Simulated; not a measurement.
System: LuPd3 (Pm-3m), space group Pm-3m.

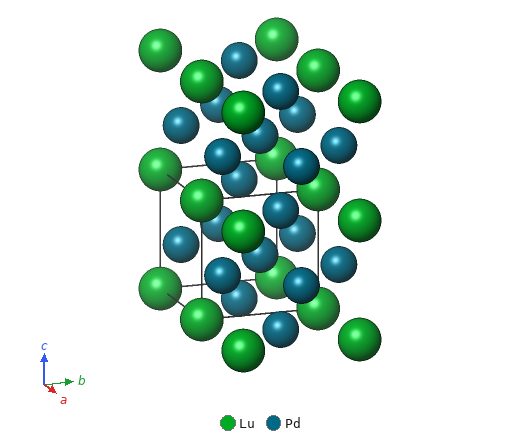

The structure (lutetium green, palladium blue). 2×1×2 cells are drawn. Some periodic images of atoms are drawn too.

```
Lu Pd
1.0
     4.01790    0.00000    0.00000
     0.00000    4.01790    0.00000
     0.00000    0.00000    4.01790
Lu Pd
1 3
Direct
  0.00000 0.00000 0.00000
  0.00000 0.50000 0.50000
  0.50000 0.00000 0.50000
  0.50000 0.50000 0.00000
```

Method: DFT PBEsol, scalar-relativistic, plane waves, PAW. Run with cutoff 420 eV, 12×12×12 k-mesh, 2×2×2 q-mesh, Methfessel-Paxton occupations, smearing width 0.2 eV. With no gap, or one that is small against the smearing, the frequencies hang on the k mesh and the smearing, most of all near Kohn anomalies. The phonon runs are without spin polarisation, although the cell has an odd electron count. Spin-orbit coupling is left out, which can matter for the heavy elements here. A phonon run warned that its eigensolver left some bands unconverged in a pass.

Phonopy on the run's constants, 15x15x15 mesh, Gaussian sigma 2.0 cm-1. Interpolated from a 2×2×2 q mesh, rough between the solved points.

Q: Predict the partial phonon density of states against wavenumber.

The top quarter of the spectrum is 88 % motion of Pd, the lightest element. Distinct peaks of the partial phonon density of states (Lu) stand at 82.8, 114.7 and 170.1 cm⁻¹; the one at 82.8 cm⁻¹ is strongest.

The partial phonon density of states has structure finer than the step of the table below, so its rows give means over 10 cm⁻¹, whole bins alone (the curve runs from -10 to 210 cm⁻¹). Peaks (cm⁻¹: height): Lu 82.8: 0.0615, 114.7: 0.0518, 170.1: 0.0230; Pd 114.7: 0.105, 139.6: 0.100, 171.5: 0.151.

Partial phonon density of states against wavenumber; means over each step; values in 1/cm⁻¹/cell:

```csv
wavenumber (cm⁻¹),Lu,Pd
0,3.0e-5,5.7e-5
10,9.7e-5,1.7e-4
20,5.0e-4,9.1e-4
30,0.00132,0.00234
40,0.00231,0.00399
50,0.00399,0.00668
60,0.00707,0.0112
70,0.0149,0.0205
80,0.0471,0.0403
90,0.0405,0.0471
100,0.0426,0.0776
110,0.0485,0.0975
120,0.0268,0.0816
130,0.00557,0.0695
140,0.00807,0.0859
150,0.00789,0.0605
160,0.0117,0.0599
170,0.0205,0.131
180,0.0101,0.0915
190,5.2e-4,0.0121
200,0,3.0e-4
```

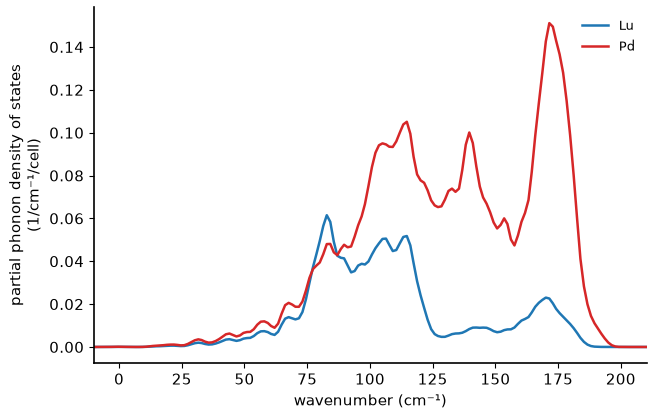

Partial phonon density of states, plotted against wavenumber.

Measured cost: 5 min on 8 threads of Arm Neoverse V1, shared host (DFPT phonons, PBEsol, LuPd3, 4 atoms, k-mesh 12×12×12, cutoff 420 eV, q-mesh 2×2×2).

[Logs are printed without paths, hosts, clocks, repeated set-up lines and the standing remarks that a program may print on its own settings, such as how far it seeks lower states.]

[Hosts, paths, dates, database ids (printed as entryN), source tags and the programs' standing remarks are cut or masked in the printed files.]
